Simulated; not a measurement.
# As on the F site in LiF: how the atoms around it move

As on the F site in LiF, a crystal with space group Fm3̄m: charge state −2, in a supercell of 54 atoms. The atoms were relaxed with PBEsol.

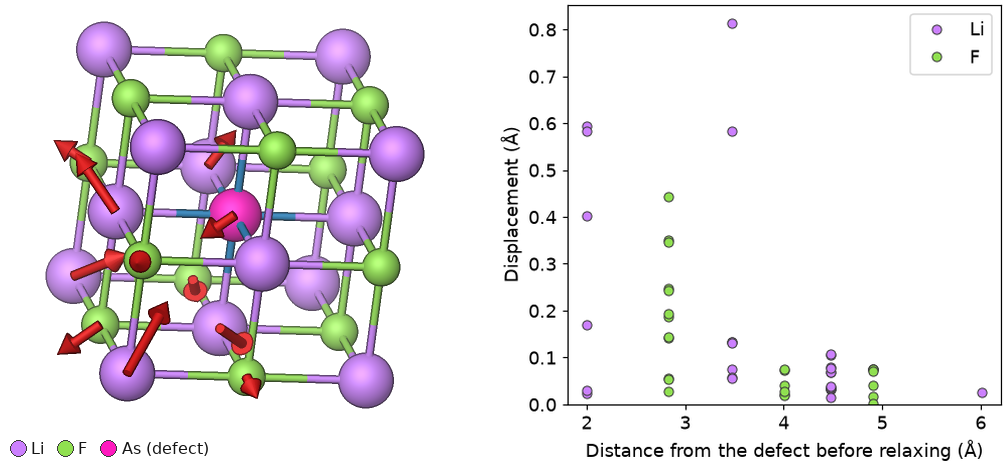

Left: the surroundings of the defect before relaxing, with arrows 2 times as long as the displacements. Right: how far each other atom moves.

The nearest neighbours of the As atom are six Li. Their distance from it grows from 2.00 to 2.24 Å on average. They don't all do so alike: afterwards they lie between 2.18 and 2.29 Å away. Most of their motion is sideways. As itself leaves the site's centre by 0.36 Å. The largest displacement of another atom is 0.81 Å; beyond 4.2 Å, half the shortest distance between a defect and its periodic image, no atom moves by more than 0.11 Å.

Run time: 44 s on 4 threads of Arm Neoverse V2, shared host (relaxation of atoms, PBEsol, Li27AsF26, 54 atoms, charge -2, k-mesh 1×1×1, cutoff 420 eV).
